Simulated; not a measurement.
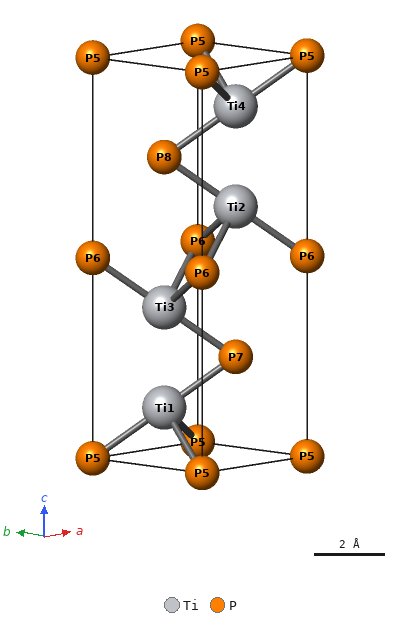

Fig. 1: The structure as given in the input (ball-and-stick view of the cell of the calculation, seen at an oblique angle; atoms are numbered from 1 in the order of the input).

# TiP: single-point calculation (part 1 of 2)

- system: TiP (P6₃/mmc, 8 atoms in the cell)
- method: DFT with PBE, PAW plane waves, spin–orbit coupling, U = 3.16 eV, J = 0.48 eV on Ti d

The structure derives from an entry of the Crystallography Open Database. Figures and captions count atoms from 1; the log counts them from 0 in places.

**Input**
```yaml
crystal:
  lattice:
    - [3.56332664, 0.0, 0.0]
    - [-1.78166332, 3.08593419, 0.0]
    - [0.0, 0.0, 11.9183285]
  atoms:
    - { symbol: Ti, position: [0.33333, 0.66667, 0.125], spin: 1, spin_axis: [0.0, 0.0, 1.0] }
    - { symbol: Ti, position: [0.66666, 0.33333, 0.625], spin: 1, spin_axis: [0.0, 0.0, 1.0] }
    - { symbol: Ti, position: [0.33333, 0.66667, 0.375], spin: 1, spin_axis: [0.0, 0.0, 1.0] }
    - { symbol: Ti, position: [0.66667, 0.33334, 0.875], spin: 1, spin_axis: [0.0, 0.0, 1.0] }
    - { symbol: P, position: [0.0, 0.0, 0.0] }
    - { symbol: P, position: [0.0, 0.0, 0.5] }
    - { symbol: P, position: [0.66667, 0.33333, 0.25] }
    - { symbol: P, position: [0.33334, 0.66667, 0.75] }
  symmetry: { detect: false }
kpoints:
  mp_grid: { grid: [6, 6, 2], shift: [0.0, 0.0, 0.5] }
  band_path:
    path:
      - [0.0, 0.0, 0.0]
      - [0.49999983, 2.3e-07, 0.0]
      - [0.33333322, 0.33333367, 0.0]
      - [0.0, 0.0, 0.0]
      - [0.0, 0.0, 0.5]
      - [0.49999983, 2.3e-07, 0.5]
      - [0.33333322, 0.33333367, 0.5]
      - [0.0, 0.0, 0.5]
    npoints: 7
magnetization:
  noncollinear: true
  spin_orbit: true
scf:
  occupations: { method: fermi_dirac }
  lower_state_search: "off"
  max_iter: 200
hamiltonian:
  pseudopotentials: { kind: paw_fr }
  xc: pbe
  hubbard:
    projectors: all-electron-ortho-atomic
    sites: [{ species: Ti, l: d, u: 3.16, j: 0.48 }]
basis:
  ecutwfc: 420
  fft_grid_basis: typed
output:
  forces: true
  stress: true
  eigenvalues: true
  bader: true
  populations: true
  elf: true
  write_potential: true
  volumetric_format: npy
  dos:
    e_range: [-12, 8]
    de: 0.05
    projected: { site_lists: { P: [P], Ti: [Ti] } }
    method: { smearing: { sigma: 0.1, scheme: gaussian } }
checkpoint:
  read: saved_state
```

Machine: 4 threads of an x86-64 CPU, shared host.

**Output**
```
Warning: output.stress: scf.convergence.dr2_threshold = 1e-7 eV (the SCF's general default) is looser than the 8e-10 eV advised for a printed stress (1e-10 eV for each atom of the cell: 8). What an SCF threshold leaves in a stress goes as its square root, and in the free energy as the threshold itself, and one threshold admits the most on a small cell: of the crystals measured, under no hybrid functional and no lock of the moments, on runs that ended without the residual-converged pass, on stresses that held no estimate of that error, the worst erred by over 100 MPa in a component at 1e-7 eV an atom and by under 5 at 1e-10. Set scf.convergence.dr2_threshold to 8e-10 eV or tighter. The threshold is an SCF's pass mark: one that does not reach it within its budget of iterations ends unconverged, or closes short of it on a stop that the run arms, and scf.convergence.dr2_threshold's page says what that costs each kind of run
Warning: checkpoint.read: basis.xc_grid differs: saved 1, current 2 (points along each axis for each point of the dense box; where the key is left out runs that use forces, runs that use the stress, dielectric runs by a finite field, finite-displacement phonons, runs of phonons.displacement_patterns under a GGA or a meta-GGA, phonons by method: dfpt, dielectric runs by the response, runs on support functions, runs on PAW files under a meta-GGA or a hybrid on one, runs at kind: all_electron or under a hybrid on a GGA, runs under a text's formulas of a gradient, and runs on PAW files that evaluate rPW86 or Becke's exchange or LYP's correlation can take a finer level, which can go by the root key accuracy; a number is taken as typed: the saved number, typed, holds this deck to the state's level, where the deck is accepted there); the SCF iterates at this deck's level from the saved density; a trajectory continued from that state goes on on another energy surface; basis.xc_grid: 1, typed and accepted, keeps it on the saved one
Ti: projections on atomic orbitals take those of the free atom [Ne] 3s2 3p6 3d2 4s2, of charge +0.00 (hamiltonian.pseudopotentials.projection_atoms); the dataset's partial waves leave at most 2.6e-10 of an orbital's norm unspanned inside its sphere
P: projections on atomic orbitals take those of the free atom [Ne] 3s2 3p3, of charge +0.00 (hamiltonian.pseudopotentials.projection_atoms); the dataset's partial waves leave at most 7.7e-12 of an orbital's norm unspanned inside its sphere
Engine: dft, x86_64-unknown-linux-gnu
Pseudopotentials: kind: paw_fr
Pseudopotential: Ti, paw_fr, valence charge 12, recommended cutoff 420 eV (normal), Ti.paw#standard-fr
Pseudopotential: P, paw_fr, valence charge 5, recommended cutoff 420 eV (normal), P.paw#standard-fr
Functional definition: PBE
  parameter kappa = 0.804
  parameter beta = 0.06672455060314922
  exchange = pbe_x(kappa = kappa, mu = beta*pi^2/3)
  correlation = pbe_c(beta = beta)
Crystal: 8 atoms, lattice volume = 131.056 Å³
Basis set: ecut = 420 eV, 2541 PW (Γ), exchange–correlation on 48×48×160 points (8 copies of the dense FFT grid, shifted against one another)
Bands: 84, of which v1, the nominal top of the filled ones, is band 68 counted from 1 (67 counted from 0)
Symmetry: 1 space group operations
k-points: 72
Projection manifold: j_resolved (fully-relativistic pseudo-atomic orbitals)
Non-local potential: Ti, projectors of the file, l = 0: 3, l = 1: 4, l = 2: 6, l = 3: 2
Non-local potential: P, projectors of the file, l = 0: 2, l = 1: 4, l = 2: 4
PAW form: soft (Blöchl's): semilocal exchange-correlation on the pseudo side does not see the compensation charge
PAW one-centre angular grid: Ti, 590 points (default); XC on 96 Gauss nodes
PAW one-centre angular grid: P, 110 points (default); XC on 64 Gauss nodes
Initial density: read from a saved state, or passed on in memory by an earlier SCF of this step, an earlier step, the calling program or the single point that the run made first
Starting moments: Σ|m| = 4 μB on 4 of 8 sites; this step starts from the density that it was given
Initial wavefunctions: pseudopotential atomic-orbital guess
Functional: x = pbe(κ = 0.804, μ = 0.2195149727645171), c = pbe(β = 0.06672455060314922)
iter 1 solved again at ethr=9.68e-7 eV; its pass at ethr=3.10e-3 eV (dr2=6.58e-4 eV) is discarded
SCF iter   1: F=—  HF=-13020.132503 eV  |F-HF|=—  |Δ(HF+E_count)|=         —  Δρ=3.39e-3  dr2=5.46e-4  dr2_m=7.21e-3  ethr=9.68e-7  |M|=1.84e-3 ∫|m|=2.50e0 μB  |m|>n=0.0e0 m-floor=0.0e0 τ_xc=3.1e-1 mc-row=0.0e0  β_m=0.30  ⟨swp⟩=3.7  Hψ=43863  notcnv=0
preconditioner: auto → Resta (q_TF=auto, 2.446 Å⁻¹)  ε∞=11.6  [insulator: Δε(μ)=0.471 eV  Ē_g=5.991 eV  σ=0.100 eV  W_gap=0.82  n_scr=38 (ndim 8)  ℏωp=19.5 eV  f_vac=0.000  D(μ)=0.71/eV (n_scr^D=2)  ε∞_Penn≈11.6]
spin=Noncollinear: Resta preconditioning applied to the charge; magnetization (m_x, m_y, m_z) channels mix plain (no charge-response kernel on spin).
SCF iter   2: F=—  HF=-13020.201438 eV  |F-HF|=—  |Δ(HF+E_count)|=   6.89e-2  Δρ=2.39e-3  dr2=2.87e-4  dr2_m=3.58e-3  ethr=8.04e-7  |M|=2.10e-3 ∫|m|=2.50e0 μB  |m|>n=0.0e0 m-floor=0.0e0 τ_xc=2.3e-1 mc-row=0.0e0  β_m=0.30  ⟨swp⟩=2.0  Hψ=10680  notcnv=0
SCF iter   3: F=—  HF=-13020.238684 eV  |F-HF|=—  |Δ(HF+E_count)|=   3.72e-2  Δρ=1.68e-3  dr2=1.86e-5  dr2_m=1.78e-3  ethr=4.23e-7  |M|=2.46e-3 ∫|m|=2.50e0 μB  |m|>n=0.0e0 m-floor=0.0e0 τ_xc=1.8e-1 mc-row=0.0e0  β_m=0.30  ⟨swp⟩=2.0  Hψ=10704  notcnv=0
SCF iter   4: F=—  HF=-13020.255357 eV  |F-HF|=—  |Δ(HF+E_count)|=   1.67e-2  Δρ=1.19e-3  dr2=7.17e-6  dr2_m=8.84e-4  ethr=2.74e-8  |M|=2.40e-3 ∫|m|=2.50e0 μB  |m|>n=0.0e0 m-floor=0.0e0 τ_xc=1.4e-1 mc-row=0.0e0  β_m=0.30  ⟨swp⟩=2.0  Hψ=11296  notcnv=0
SCF iter   5: F=—  HF=-13020.263694 eV  |F-HF|=—  |Δ(HF+E_count)|=   8.34e-3  Δρ=8.38e-4  dr2=3.60e-7  dr2_m=4.40e-4  ethr=1.06e-8  |M|=2.28e-3 ∫|m|=2.50e0 μB  |m|>n=0.0e0 m-floor=0.0e0 τ_xc=1.2e-1 mc-row=0.0e0  β_m=0.30  ⟨swp⟩=2.0  Hψ=11296  notcnv=0
SCF iter   6: F=—  HF=-13020.267886 eV  |F-HF|=—  |Δ(HF+E_count)|=   4.19e-3  Δρ=5.92e-4  dr2=2.01e-7  dr2_m=2.19e-4  ethr=1.47e-10  |M|=2.17e-3 ∫|m|=2.50e0 μB  |m|>n=0.0e0 m-floor=0.0e0 τ_xc=1.0e-1 mc-row=0.0e0  β_m=0.30  ⟨swp⟩=14.6  Hψ=50282  notcnv=0
Mixer restart at iter 6: flushing history
spin-set hold released at iteration 6 (site moments contracting): the magnetisation degrees of freedom join the quasi-Newton model from the next iteration; the mixer history was flushed
SCF iter   7: F=—  HF=-13020.269996 eV  |F-HF|=—  |Δ(HF+E_count)|=   2.11e-3  Δρ=4.18e-4  dr2=1.80e-7  dr2_m=1.09e-4  ethr=2.95e-10  |M|=2.06e-3 ∫|m|=2.50e0 μB  |m|>n=0.0e0 m-floor=0.0e0 τ_xc=9.4e-2 mc-row=0.0e0  β_m=0.65  ⟨swp⟩=3.1  Hψ=13247  notcnv=0
SCF iter   8: F=—  HF=-13020.272138 eV  |F-HF|=—  |Δ(HF+E_count)|=   2.14e-3  Δρ=1.49e-5  dr2=6.93e-8  dr2_m=1.67e-7  ethr=1.47e-10  |M|=1.61e-3 ∫|m|=2.50e0 μB  |m|>n=0.0e0 m-floor=0.0e0 τ_xc=8.0e-2 mc-row=0.0e0  β_m=0.82  ⟨swp⟩=9.3  Hψ=46839  notcnv=0
SCF iter   9: F=—  HF=-13020.272140 eV  |F-HF|=—  |Δ(HF+E_count)|=   1.32e-6  Δρ=8.73e-6  dr2=5.10e-8  dr2_m=6.36e-8  ethr=1.02e-10  |M|=1.39e-3 ∫|m|=2.50e0 μB  |m|>n=0.0e0 m-floor=0.0e0 τ_xc=8.0e-2 mc-row=0.0e0  β_m=0.91  ⟨swp⟩=10.2  Hψ=38667  notcnv=0
SCF iter  10: F=—  HF=-13020.272140 eV  |F-HF|=—  |Δ(HF+E_count)|=   5.81e-7  Δρ=1.26e-5  dr2=7.00e-7  dr2_m=2.07e-8  ethr=7.50e-11  |M|=9.98e-4 ∫|m|=2.50e0 μB  |m|>n=0.0e0 m-floor=0.0e0 τ_xc=8.0e-2 mc-row=0.0e0  β_m=0.87  ⟨swp⟩=11.4  Hψ=39886  notcnv=0  recentre
iter 11 did not close the SCF: its close was put off for a magnetic moment that had not settled (scf_convergence_deferred on its scf_iter line)
SCF iter  11: F=-13020.272140 eV  HF=-13020.272140 eV  |F-HF|=1.46e-8  |Δ(HF+E_count)|=   5.20e-8  Δρ=4.17e-6  dr2=4.06e-8  dr2_m=1.22e-8  ethr=7.50e-11  |M|=8.07e-4 ∫|m|=2.50e0 μB  |m|>n=0.0e0 m-floor=0.0e0 τ_xc=8.0e-2 mc-row=0.0e0  β_m=0.93  ⟨swp⟩=7.0  Hψ=36726  notcnv=0
iter 12 did not close the SCF: its close was put off for a magnetic moment that had not settled (scf_convergence_deferred on its scf_iter line)
SCF iter  12: F=-13020.272141 eV  HF=-13020.272141 eV  |F-HF|=1.61e-8  |Δ(HF+E_count)|=   1.26e-7  Δρ=4.61e-6  dr2=3.89e-8  dr2_m=6.83e-9  ethr=5.97e-11  |M|=5.31e-4 ∫|m|=2.50e0 μB  |m|>n=0.0e0 m-floor=0.0e0 τ_xc=8.0e-2 mc-row=0.0e0  β_m=0.97  ⟨swp⟩=6.9  Hψ=35119  notcnv=0
iter 13 did not close the SCF: its close was put off for a magnetic moment that had not settled (scf_convergence_deferred on its scf_iter line)
SCF iter  13: F=-13020.272141 eV  HF=-13020.272141 eV  |F-HF|=6.73e-11  |Δ(HF+E_count)|=   3.52e-8  Δρ=2.87e-6  dr2=1.80e-8  dr2_m=5.20e-9  ethr=5.72e-11  |M|=4.30e-4 ∫|m|=2.50e0 μB  |m|>n=0.0e0 m-floor=0.0e0 τ_xc=8.0e-2 mc-row=0.0e0  β_m=0.98  ⟨swp⟩=6.8  Hψ=35448  notcnv=0
iter 14 did not close the SCF: its close was put off for a magnetic moment that had not settled (scf_convergence_deferred on its scf_iter line)
SCF iter  14: F=-13020.272141 eV  HF=-13020.272141 eV  |F-HF|=2.83e-8  |Δ(HF+E_count)|=   5.26e-8  Δρ=3.80e-6  dr2=4.22e-8  dr2_m=3.85e-9  ethr=2.65e-11  |M|=3.25e-4 ∫|m|=2.50e0 μB  |m|>n=0.0e0 m-floor=0.0e0 τ_xc=8.0e-2 mc-row=0.0e0  β_m=0.99  ⟨swp⟩=6.7  Hψ=35467  notcnv=0
iter 15 did not close the SCF: its close was put off for a magnetic moment that had not settled (scf_convergence_deferred on its scf_iter line)
SCF iter  15: F=-13020.272141 eV  HF=-13020.272141 eV  |F-HF|=4.73e-9  |Δ(HF+E_count)|=   1.07e-7  Δρ=2.19e-6  dr2=3.99e-9  dr2_m=2.10e-9  ethr=2.65e-11  |M|=5.21e-5 ∫|m|=2.50e0 μB  |m|>n=0.0e0 m-floor=0.0e0 τ_xc=8.0e-2 mc-row=0.0e0  β_m=1.00  ⟨swp⟩=6.4  Hψ=36631  notcnv=0
iter 16 did not close the SCF: its close was put off for a magnetic moment that had not settled (scf_convergence_deferred on its scf_iter line)
SCF iter  16: F=-13020.272141 eV  HF=-13020.272141 eV  |F-HF|=4.92e-9  |Δ(HF+E_count)|=   5.19e-8  Δρ=2.03e-6  dr2=1.11e-9  dr2_m=1.77e-9  ethr=5.87e-12  |M|=1.56e-4 ∫|m|=2.50e0 μB  |m|>n=0.0e0 m-floor=0.0e0 τ_xc=8.0e-2 mc-row=0.0e0  β_m=1.00  ⟨swp⟩=5.7  Hψ=34433  notcnv=0
SCF iter  17: F=-13020.272141 eV  HF=-13020.272141 eV  |F-HF|=3.98e-9  |Δ(HF+E_count)|=   3.26e-8  Δρ=1.71e-6  dr2=6.07e-10  dr2_m=1.49e-9  ethr=1.64e-12  |M|=1.44e-4 ∫|m|=2.50e0 μB  |m|>n=0.0e0 m-floor=0.0e0 τ_xc=8.0e-2 mc-row=0.0e0  ⟨swp⟩=5.4  Hψ=33568  notcnv=0
WARN: the starting moments' order was not kept: 2 of 4 changed their angle to site 3 by over 35° and 2, that site among them, did not, counting a site from 0.1 of the cell's largest site moment. The largest that changed, site 0 (counted from 0, in the order of the report's site_moments_nc_mub), started with 1.00e0 μB and closes with 4.5e-2 μB. The net magnetisation is 1.4e-4 μB in size, at most 0.1 of the 4 μB that the starting moments add up to as vectors. The SCF closed on another magnetic arrangement than the starting moments describe; that does not show which of the two is lower. This SCF took its magnetisation from a saved state (the deck's checkpoint.read, a session's seed or a resume), or from the single point or search that the run made first, and not from the starting moments. Where the run's atoms have moved since that state, how it is taken is a key of its own (checkpoint.density_extrapolation: follow_atoms, where typed, takes the whole of its magnetisation to them with its atoms, but for some exceptions; the density_extrapolation keyword of a session's seed is the same key). To be rid of a resumed run's state, run its deck in a fresh run directory. To be rid of the state of a single point that the run made first, give starting moments in the input or, where a deck that gives them still makes one, type scf.lower_state_search: off. To try another start, run it without that state.
SCF 1 converged in 17 iterations: F = -13020.272141 eV  dr2 = 6.07e-10
  greatest PAW one-centre occupation: 0.999 electrons in one spin orbital (limit 2), on the Ti atom at site 3 (counted from 0), in its partial waves of l = 0
```

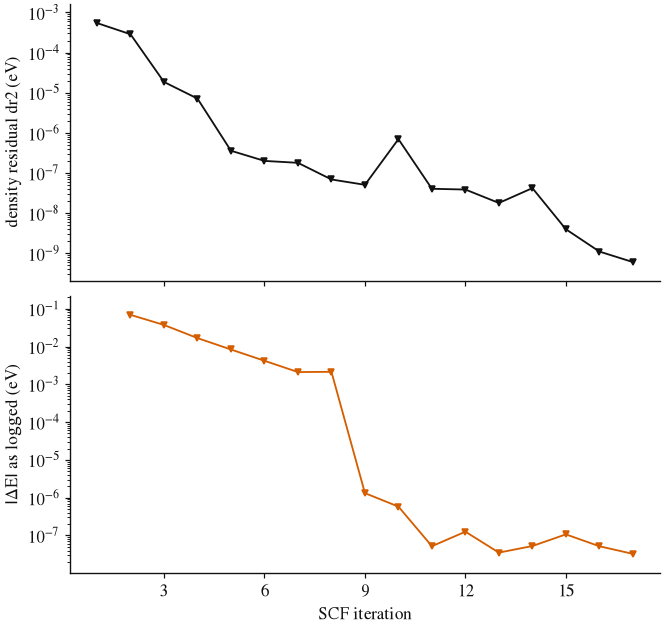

Fig. 2: Convergence of the self-consistent field: density residual dr2 and size of the energy change against the SCF iteration. The residual falls unevenly and jumps up by a factor of two or more 2 times on the way down.

```
NSCF: frozen V_eff on 50 k-points
SCF converged after 17 iterations
Magnetization: |M| = 0.0001 μB,  M = (-0.0000, -0.0000, +0.0001) μB
Absolute magnetization: 3.0145 μB (∫|m|, with the PAW one-centre terms)
  site 0: m = (+0.0030, -0.0023, -0.0445) μB, |m| = 0.0447 μB  (R = 1.05 Å)
  site 1: m = (+0.0030, -0.0023, +0.0446) μB, |m| = 0.0448 μB  (R = 1.05 Å)
  site 2: m = (-0.0030, +0.0023, -0.0445) μB, |m| = 0.0447 μB  (R = 1.05 Å)
  site 3: m = (-0.0030, +0.0023, +0.0446) μB, |m| = 0.0448 μB  (R = 1.05 Å)
  site 4: m = (+0.0000, -0.0000, -0.0000) μB, |m| = 0.0000 μB  (R = 1.05 Å)
  site 5: m = (-0.0000, +0.0000, -0.0000) μB, |m| = 0.0000 μB  (R = 1.05 Å)
  site 6: m = (+0.0000, +0.0000, +0.0048) μB, |m| = 0.0048 μB  (R = 1.05 Å)
  site 7: m = (+0.0000, +0.0000, -0.0048) μB, |m| = 0.0048 μB  (R = 1.05 Å)
Free energy (F): -13020.272141 eV
Harris-Foulkes:  -13020.272141 eV  (|F-HF|=3.98e-9)
Internal energy: -13020.239027 eV  (E = F + TS)
E sigma→0 (E₀):  -13020.255584 eV
```

Cost: the run behind this (8 atoms in its input) took 7.1 min (wall time) on 4 threads (processor not recorded). The program was a development build.
